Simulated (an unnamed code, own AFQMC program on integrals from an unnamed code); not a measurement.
# NS (doublet): AFQMC on the coupled-cluster ladder at distance N1–S2 = 1.486 Å, cc-pVDZ, part 2 of 2

unnamed code, Gaussian basis, and an in-house AFQMC program on its integrals; all values are calculated; cc-pVDZ, frozen cores.

**11. Phaseless AFQMC, single-determinant trial on ROHF**

It reads the integrals that the CCSD(T) run on this determinant wrote.

On the command line:

```bash
> afqmc ham --method phaseless --trial hf --walkers 120 --populations 1 --least-time 40 --time-step 0.005 --steps-per-block 20 --equilibration-blocks 112 --max-blocks 600 --target-error 0.0012000000000000001 --factor-cut 1e-05 --start spin_pure --seed 8495 --taylor-order 6
```

What it wrote:

```text
orbitals 26  electrons 6 5  factors 185 of 330
reference energy -451.90185685 Eh
CCSD correlation -0.29763821 Eh in 11 cycles, weight of the determinant in the CISD state 0.8624
energy of the start -451.901858 Eh
 block  time / (1/Eh)  mean weight  energy / Eh
     1     0.100  1.0009  -451.968930
     2     0.200  1.0007  -452.037627
     3     0.300  1.0010  -452.060458
     4     0.400  1.0027  -452.094804
     5     0.500  1.0026  -452.109511
     6     0.600  1.0002  -452.116531
     7     0.700  0.9994  -452.126409
     8     0.800  1.0005  -452.146700
     9     0.900  1.0014  -452.143999
    10     1.000  1.0012  -452.182218
    18     1.800  0.9983  -452.218774
    35     3.500  1.0009  -452.187969
    52     5.200  1.0009  -452.226740
    69     6.900  0.9991  -452.205155
    86     8.600  0.9983  -452.258588
   103    10.300  0.9977  -452.202835
   120    12.000  1.0013  -452.210926
   137    13.700  1.0011  -452.253179
   154    15.400  0.9997  -452.209222
   171    17.100  1.0011  -452.180608
   188    18.800  0.9994  -452.157961
   205    20.500  0.9978  -452.212831
   222    22.200  0.9987  -452.185858
   239    23.900  1.0008  -452.170959
   256    25.600  0.9992  -452.223471
   273    27.300  1.0006  -452.210021
   290    29.000  0.9981  -452.179126
   307    30.700  0.9973  -452.167309
   324    32.400  1.0014  -452.211121
   341    34.100  0.9989  -452.151016
   358    35.800  1.0022  -452.220811
   375    37.500  0.9986  -452.188877
   392    39.200  0.9976  -452.201222
   409    40.900  0.9978  -452.179982
   426    42.600  1.0002  -452.180574
   443    44.300  0.9983  -452.195044
   460    46.000  1.0006  -452.185469
   477    47.700  0.9994  -452.226067
   494    49.400  0.9999  -452.193216
   511    51.100  0.9959  -452.132137
   528    52.800  1.0016  -452.233600
   545    54.500  1.0012  -452.213181
   562    56.200  0.9999  -452.390343
   579    57.900  1.0025  -452.276757
   596    59.600  0.9992  -452.170840
   613    61.300  0.9990  -452.223170
   630    63.000  1.0014  -452.232187
   647    64.700  0.9963  -452.215647
   664    66.400  0.9995  -452.277333
   681    68.100  1.0003  -452.203439
   698    69.800  1.0011  -452.187765
blocks merged  error / Eh  count
     1  0.001603  600
     2  0.002169  300
     4  0.002896  150
     8  0.003702  75
    16  0.004470  37
    32  0.005081  18
    64  0.005875  9
energy -452.213854 +/- 0.005081 Eh
```

Energy -12305.3658 ± 0.1383 eV. The run doesn't count as converged. Caveats: constraint bias not in the error; error above the target.

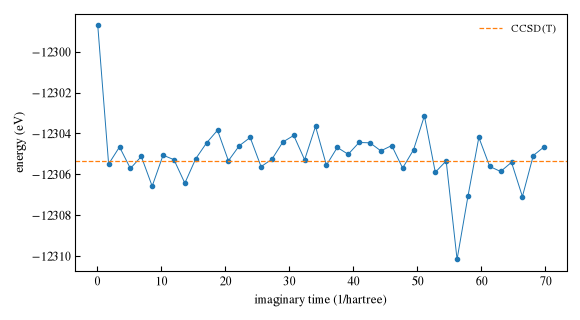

Block energies along the walk.

**12. Free-projection AFQMC, CISD trial on ROHF**

It reads the integrals that the CCSD(T) run on this determinant wrote.

On the command line:

```bash
> afqmc ham --method free --trial cisd --walkers 60 --time-step 0.03 --max-blocks 80 --target-error 0.0004 --factor-cut 1e-05 --seed 5495 --times 0,0.21,0.42,0.81,1.2,1.8,2.4,3 --taylor-order 8
```

What it wrote:

```text
orbitals 26  electrons 6 5  factors 185 of 330
reference energy -451.90185685 Eh
CCSD correlation -0.29763821 Eh in 11 cycles, weight of the determinant in the CISD state 0.8624
repeat  energy at the last time / Eh  error
    10  -452.219254  0.004234
    20  -452.216080  0.002244
    30  -452.213878  0.001680
    40  -452.213902  0.001388
    50  -452.213428  0.001159
    60  -452.214227  0.001115
    70  -452.214331  0.001004
    80  -452.214776  0.000947
time / (1/Eh)  energy / Eh  error  mean overlap
  0.00  -452.200242  0.000337  1.1613
  0.21  -452.206987  0.000480  1.1630
  0.42  -452.210628  0.000480  1.1681
  0.81  -452.213160  0.000549  1.1674
  1.20  -452.213622  0.000528  1.1750
  1.80  -452.215696  0.000816  1.1896
  2.40  -452.215553  0.000826  1.1945
  3.00  -452.214776  0.000947  1.2136
energy -452.214776 +/- 0.000947 Eh
```

Energy -12305.3909 ± 0.0258 eV. Caveats: remainder of the start not in the error; error above the target.

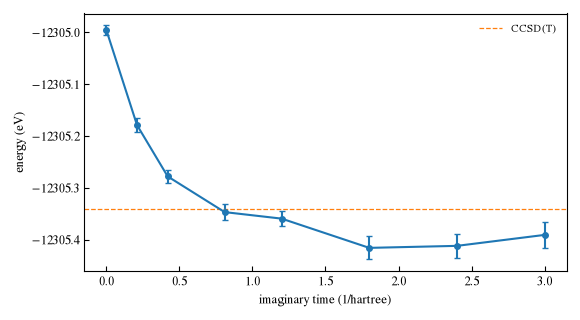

Energy against projection time, with error bars.

**13. CCSD(T) on UHF**

Input file in.yaml:

```yaml
crystal:
  periodic: [false, false, false]
  atoms:
    - {symbol: N, position_ang: [0.000000, 0.000000, 0.000000]}
    - {symbol: S, position_ang: [0.000000, 0.000000, 1.485600]}
basis:
  gaussian: {orbitals: cc-pVDZ}
magnetization: {spin_polarized: true, initial_magnetization: 1}
correlation: {method: ccsd_t, electrons: outside_noble_gas, hamiltonian_folder: ham}
```

On the command line:

```bash
> dft run in.yaml --threads 1 --pin off --events-out ev --progress --plain --max-ram 1382MiB
```

What it wrote:

```text
Functional definition: HF
  name "HF"
  cite "Fock, Z. Phys. 61, 126 (1930) doi:10.1007/BF01340294"
  parent pbe
  exchange = exact_x
  correlation = 0
330 factors; integrals over basis functions are off by at most 1.0e-3 eV
mean field evaluation 1: about -12295.7990 eV, gradient 1.4e1 eV
mean field evaluation 2: about -12295.8059 eV, gradient 1.4e1 eV
mean field evaluation 4: about -12296.9960 eV, gradient 2.1e0 eV
mean field evaluation 8: about -12297.1021 eV, gradient 4.8e-1 eV
mean field evaluation 16: about -12297.2951 eV, gradient 1.0e-2 eV
mean field evaluation 32: about -12297.0524 eV, gradient 1.1e-1 eV
mean field evaluation 64: about -12297.0511 eV, gradient 4.5e-2 eV
mean field evaluation 96: about -12297.0508 eV, gradient 3.8e-2 eV
mean field evaluation 128: about -12297.2951 eV, gradient 1.9e-6 eV
mean field evaluation 160: about -12297.0508 eV, gradient 5.8e-2 eV
mean field evaluation 192: about -12297.0505 eV, gradient 4.2e-2 eV
mean field evaluation 224: about -12297.0505 eV, gradient 5.0e-2 eV
mean field evaluation 256: about -12296.0616 eV, gradient 5.3e0 eV
mean field evaluation 288: about -12290.5031 eV, gradient 1.4e1 eV
mean field evaluation 320: about -12297.1024 eV, gradient 4.8e-1 eV
mean field evaluation 352: about -12297.0514 eV, gradient 3.7e-2 eV
mean field evaluation 384: about -12297.0530 eV, gradient 6.7e-2 eV
mean field evaluation 416: about -12297.0544 eV, gradient 1.0e-1 eV
mean field evaluation 448: about -12290.4159 eV, gradient 8.8e-2 eV
mean field evaluation 480: about -12290.6545 eV, gradient 6.7e-1 eV
mean field evaluation 512: about -12294.0856 eV, gradient 2.3e-1 eV
mean field -12297.29509570 eV, -451.9172593608 hartree, gradient 2.9e-6 eV, S^2 1.131464; 5 other end points of the search recorded, 0 dependent functions left out
determinant -12297.29509570 eV, -451.9172593608 hartree, with singles and doubles -12304.97732517 eV, -452.1995760869 hartree
determinant -12294.08741057 eV, -451.7993791068 hartree, with singles and doubles -12300.52460171 eV, -452.0359415179 hartree
6 core orbitals not correlated: weight in the atoms' cores, before any rotation towards them, 1.000 or more for the frozen orbitals, at most 0.000 for the correlated occupied ones
reference -12297.29509570 eV, -451.9172593608 hartree; 6, 5 occupied and 20, 21 virtual orbitals, 330 factors
second order -6.53291018 eV of doubles, -0.00000000 eV of singles
cycle   1  -7.68464512 eV  change   -2.4e-3 eV  update   3.0e-3
cycle   2  -7.68664085 eV  change   -2.0e-3 eV  update   2.0e-3
cycle   3  -7.68766226 eV  change   -1.0e-3 eV  update   1.1e-3
cycle   4  -7.68828660 eV  change   -6.2e-4 eV  update   4.5e-4
cycle   5  -7.68958881 eV  change   -1.3e-3 eV  update   1.7e-4
cycle   6  -7.68987460 eV  change   -2.9e-4 eV  update   8.2e-5
cycle   7  -7.68999109 eV  change   -1.2e-4 eV  update   4.1e-5
cycle   8  -7.69004630 eV  change   -5.5e-5 eV  update   1.7e-5
cycle   9  -7.69007796 eV  change   -3.2e-5 eV  update   6.7e-6
cycle  10  -7.69008878 eV  change   -1.1e-5 eV  update   2.2e-6
perturbative correction -0.32448920 eV, -0.0119247583 hartree
Total energy: -12305.30967368 eV, -452.2117896694 hartree
```

Wall time 3.2 s (1 thread of AMD EPYC 7R32 (Zen 2), shared host).

From the report: ⟨S²⟩ of the determinant 1.131 (pure doublet: 0.75); correlation -8.0146 eV; T1 0.075; largest double amplitude 0.16.

This run also writes the integrals to the folder ham.

**14. CCSDT(Q) on UHF**

Changes to in.yaml since step 13:

```diff
@@ -8,2 +8,2 @@
 magnetization: {spin_polarized: true, initial_magnetization: 1}
-correlation: {method: ccsd_t, electrons: outside_noble_gas, hamiltonian_folder: ham}
+correlation: {method: ccsdt_q, electrons: outside_noble_gas}
```

Same command.

What it wrote:

```text
Functional definition: HF
  name "HF"
  cite "Fock, Z. Phys. 61, 126 (1930) doi:10.1007/BF01340294"
  parent pbe
  exchange = exact_x
  correlation = 0
587 factors; integrals over basis functions are off by at most 1.6e-7 eV
mean field evaluation 1: about -12295.7989 eV, gradient 1.4e1 eV
mean field evaluation 2: about -12295.8059 eV, gradient 1.4e1 eV
mean field evaluation 4: about -12296.9962 eV, gradient 2.1e0 eV
mean field evaluation 8: about -12297.1022 eV, gradient 4.8e-1 eV
mean field evaluation 16: about -12297.2952 eV, gradient 1.0e-2 eV
mean field evaluation 32: about -12297.0525 eV, gradient 1.1e-1 eV
mean field evaluation 64: about -12297.0512 eV, gradient 4.5e-2 eV
mean field evaluation 96: about -12297.0511 eV, gradient 3.7e-2 eV
mean field evaluation 128: about -12297.2952 eV, gradient 1.9e-6 eV
mean field evaluation 160: about -12297.0508 eV, gradient 5.8e-2 eV
mean field evaluation 192: about -12297.0506 eV, gradient 4.2e-2 eV
mean field evaluation 224: about -12297.0512 eV, gradient 3.7e-2 eV
mean field evaluation 256: about -12296.0617 eV, gradient 5.3e0 eV
mean field evaluation 288: about -12290.5033 eV, gradient 1.4e1 eV
mean field evaluation 320: about -12297.1025 eV, gradient 4.8e-1 eV
mean field evaluation 352: about -12297.0514 eV, gradient 3.7e-2 eV
mean field evaluation 384: about -12297.0506 eV, gradient 5.0e-2 eV
mean field evaluation 416: about -12290.4160 eV, gradient 4.8e0 eV
mean field evaluation 448: about -12292.0548 eV, gradient 2.1e1 eV
mean field evaluation 480: about -12290.6495 eV, gradient 2.8e-2 eV
mean field evaluation 512: about -12294.0875 eV, gradient 2.9e-3 eV
mean field -12297.29517387 eV, -451.9172622337 hartree, gradient 2.9e-6 eV, S^2 1.131464; 5 other end points of the search recorded, 0 dependent functions left out
determinant -12297.29517387 eV, -451.9172622337 hartree, with singles and doubles -12304.97740948 eV, -452.1995791850 hartree
determinant -12294.08749451 eV, -451.7993821916 hartree, with singles and doubles -12300.52469627 eV, -452.0359449929 hartree
6 core orbitals not correlated: weight in the atoms' cores, before any rotation towards them, 1.000 or more for the frozen orbitals, at most 0.000 for the correlated occupied ones
reference -12297.29517387 eV, -451.9172622337 hartree; 6, 5 occupied and 20, 21 virtual orbitals, 587 factors
second order -6.53292317 eV of doubles, -0.00000000 eV of singles
cycle   1  -6.89248244 eV  change   -3.6e-1 eV  update   1.2e-1
cycle   2  -7.43259334 eV  change   -5.4e-1 eV  update   6.3e-2
cycle   3  -7.92841807 eV  change   -5.0e-1 eV  update   5.6e-2
cycle   4  -7.99696419 eV  change   -6.9e-2 eV  update   3.3e-2
cycle   5  -8.04331560 eV  change   -4.6e-2 eV  update   1.6e-2
cycle   6  -8.06381023 eV  change   -2.0e-2 eV  update   6.1e-3
cycle   7  -8.05588893 eV  change    7.9e-3 eV  update   3.2e-3
cycle   8  -8.05915823 eV  change   -3.3e-3 eV  update   2.2e-3
cycle   9  -8.06165618 eV  change   -2.5e-3 eV  update   1.3e-3
cycle  10  -8.05994293 eV  change    1.7e-3 eV  update   7.2e-4
cycle  11  -8.06191824 eV  change   -2.0e-3 eV  update   3.3e-4
cycle  12  -8.06179948 eV  change    1.2e-4 eV  update   1.4e-4
cycle  13  -8.06175019 eV  change    4.9e-5 eV  update   6.4e-5
cycle  14  -8.06178295 eV  change   -3.3e-5 eV  update   3.2e-5
cycle  15  -8.06179719 eV  change   -1.4e-5 eV  update   1.5e-5
cycle  16  -8.06181557 eV  change   -1.8e-5 eV  update   6.4e-6
cycle  17  -8.06181187 eV  change    3.7e-6 eV  update   2.9e-6
cycle  18  -8.06180848 eV  change    3.4e-6 eV  update   1.3e-6
cycle  19  -8.06180732 eV  change    1.2e-6 eV  update   6.5e-7
perturbative correction -0.04280137 eV, -0.0015729213 hartree
Total energy: -12305.39978255 eV, -452.2151011093 hartree
```

Run time: 11 s. Hardware: 1 thread of AMD EPYC 7R32 (Zen 2), shared host.

From the report: ⟨S²⟩ of the determinant 1.131 (pure doublet: 0.75); correlation -8.1046 eV; T1 0.081; largest double amplitude 0.18.

**15. Phaseless AFQMC, CISD trial on UHF**

It reads the integrals that the CCSD(T) run on this determinant wrote.

On the command line:

```bash
> afqmc ham --method phaseless --trial cisd --walkers 60 --populations 1 --least-time 40 --time-step 0.005 --steps-per-block 50 --equilibration-blocks 28 --max-blocks 300 --target-error 0.0004 --factor-cut 1e-05 --start spin_pure --seed 3955 --release-times 0.24,0.51,0.99,1.62,2.4 --release-step 0.03 --release-every 4 --taylor-order 6
```

What it wrote:

```text
orbitals 26  electrons 6 5  factors 185 of 330
reference energy -451.91725936 Eh
CCSD correlation -0.28260540 Eh in 14 cycles, weight of the determinant in the CISD state 0.7660
energy of the start -452.171915 Eh
 block  time / (1/Eh)  mean weight  energy / Eh
     1     0.250  1.0001  -452.184633
     2     0.500  1.0000  -452.194913
     3     0.750  0.9989  -452.200778
     4     1.000  0.9982  -452.196782
     5     1.250  0.9989  -452.197434
     6     1.500  1.0038  -452.199259
     7     1.750  0.9996  -452.212045
     8     2.000  1.0034  -452.220421
     9     2.250  0.9998  -452.215743
    10     2.500  1.0000  -452.213040
    17     4.250  0.9995  -452.206517
    25     6.250  1.0018  -452.210319
    33     8.250  0.9994  -452.225959
    41    10.250  0.9997  -452.211395
    49    12.250  1.0033  -452.207284
    57    14.250  1.0014  -452.220943
    65    16.250  0.9996  -452.218471
    73    18.250  0.9998  -452.200730
    81    20.250  1.0021  -452.206992
    89    22.250  0.9980  -452.227086
    97    24.250  0.9947  -452.217812
   105    26.250  1.0019  -452.214062
   113    28.250  0.9987  -452.203159
   121    30.250  0.9993  -452.209805
   129    32.250  0.9999  -452.218268
   137    34.250  0.9998  -452.214796
   145    36.250  1.0034  -452.215421
   153    38.250  0.9992  -452.207178
   161    40.250  1.0022  -452.209505
   169    42.250  0.9991  -452.203197
   177    44.250  1.0004  -452.206332
   185    46.250  0.9990  -452.225833
   193    48.250  1.0001  -452.210278
   201    50.250  1.0013  -452.209949
   209    52.250  1.0009  -452.209255
   217    54.250  1.0008  -452.202825
   225    56.250  0.9993  -452.199303
   233    58.250  0.9991  -452.210663
   241    60.250  1.0012  -452.227298
   249    62.250  1.0011  -452.216017
   257    64.250  1.0003  -452.209466
   265    66.250  1.0001  -452.210529
   273    68.250  1.0004  -452.217175
   281    70.250  1.0026  -452.217305
   289    72.250  0.9997  -452.202338
   297    74.250  1.0022  -452.201100
   305    76.250  1.0020  -452.214758
   313    78.250  1.0018  -452.208148
   321    80.250  1.0003  -452.203970
blocks merged  error / Eh  count
     1  0.000518  300
     2  0.000618  150
     4  0.000754  75
     8  0.000869  37
    16  0.000729  18
    32  0.000561  9
released: time / (1/Eh)  energy / Eh  error  mean overlap
  0.24  -452.213499  0.000793  0.9964
  0.51  -452.214515  0.000818  0.9923
  0.99  -452.215868  0.000871  0.9762
  1.62  -452.216605  0.001242  0.9619
  2.40  -452.216247  0.001326  0.9501
energy -452.213330 +/- 0.000869 Eh
```

Energy -12305.3516 ± 0.0237 eV. Caveats: constraint bias not in the error; error above the target.

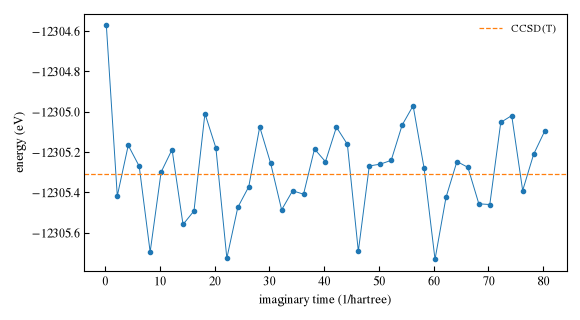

Block energies along the walk.

**16. Free-projection AFQMC, CISD trial on UHF**

It reads the integrals that the CCSD(T) run on this determinant wrote.

On the command line:

```bash
> afqmc ham --method free --trial cisd --walkers 60 --time-step 0.03 --max-blocks 80 --target-error 0.0004 --factor-cut 1e-05 --seed 5495 --times 0,0.21,0.42,0.81,1.2,1.8,2.4,3 --taylor-order 8
```

What it wrote:

```text
orbitals 26  electrons 6 5  factors 185 of 330
reference energy -451.91725936 Eh
CCSD correlation -0.28260540 Eh in 14 cycles, weight of the determinant in the CISD state 0.7660
repeat  energy at the last time / Eh  error
    10  -452.219442  0.004864
    20  -452.215337  0.002820
    30  -452.212272  0.002154
    40  -452.212154  0.001718
    50  -452.212671  0.001504
    60  -452.213411  0.001529
    70  -452.213330  0.001367
    80  -452.213683  0.001251
time / (1/Eh)  energy / Eh  error  mean overlap
  0.00  -452.200695  0.000548  1.3072
  0.21  -452.206774  0.000609  1.3152
  0.42  -452.211034  0.000678  1.3096
  0.81  -452.213146  0.000616  1.3138
  1.20  -452.213249  0.000703  1.3205
  1.80  -452.214925  0.001085  1.3383
  2.40  -452.214119  0.001040  1.3685
  3.00  -452.213683  0.001251  1.3853
energy -452.213683 +/- 0.001251 Eh
```

Energy -12305.3612 ± 0.0341 eV. The run doesn't count as converged. Caveats: remainder of the start not in the error; start is not spin pure; error above the target.

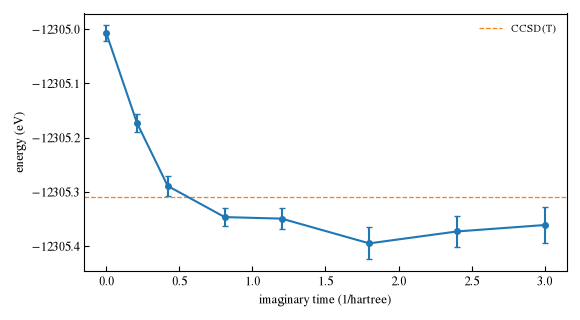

Energy against projection time, with error bars.

**17. AFQMC on the ladder**

On the ROHF determinant, counted from CCSDT(Q) (a yardstick, not exact):

```tsv
level	energy (eV)	from CCSDT(Q) (meV)	statistical error (meV)
HF	-12296.8760	+8519.9	
MP2	-12304.6569	+739.0	
CCSD	-12304.9751	+420.8	
CCSD(T)	-12305.3412	+54.7	
CCSDT(Q)	-12305.3959	0.0	
Phaseless AFQMC, CISD trial, step 0.005, 60 walkers	-12305.3552	+40.7	25.8
Free-projection AFQMC, CISD trial, step 0.03, 60 walkers	-12305.3909	+4.9	25.8
```

On the UHF determinant, counted from CCSDT(Q) (a yardstick, not exact):

```tsv
level	energy (eV)	from CCSDT(Q) (meV)	statistical error (meV)
HF	-12297.2951	+8104.7	
MP2	-12303.8280	+1571.8	
CCSD	-12304.9852	+414.6	
CCSD(T)	-12305.3097	+90.1	
CCSDT(Q)	-12305.3998	0.0	
Phaseless AFQMC, CISD trial, step 0.005, 60 walkers	-12305.3516	+48.2	23.7
```

The functionals' totals stand on their own zeros and serve differences with other points: PBE -12316.850 eV; r2SCAN -12321.522 eV; PBE0 -12317.513 eV; B3LYP -12323.478 eV; wB97M-V -12322.091 eV; B2PLYP -12318.059 eV.

**18. Summary of results**

This closing draws on all 2 parts.

| quantity | value |
| --- | --- |
| CCSD(T) on ROHF from CCSDT(Q) | +54.7 meV |
| Phaseless AFQMC, CISD trial on ROHF from CCSDT(Q) | +40.7 ± 25.8 meV |
| Free-projection AFQMC, CISD trial on ROHF from CCSDT(Q) | +4.9 ± 25.8 meV |
| CCSD(T) on UHF from CCSDT(Q) | +90.1 meV |
| Phaseless AFQMC, CISD trial on UHF from CCSDT(Q) | +48.2 ± 23.7 meV |

In words: On ROHF the phaseless walk with the CISD trial lies +40.7 meV from CCSDT(Q), within three error bars. Free projection has no constraint; at the last time it gives +4.9 ± 25.8 meV. On UHF the phaseless walk with the CISD trial lies +48.2 meV from CCSDT(Q), within three error bars. Error bars are statistical and leave out the constraint, the time step and what remains of the start.
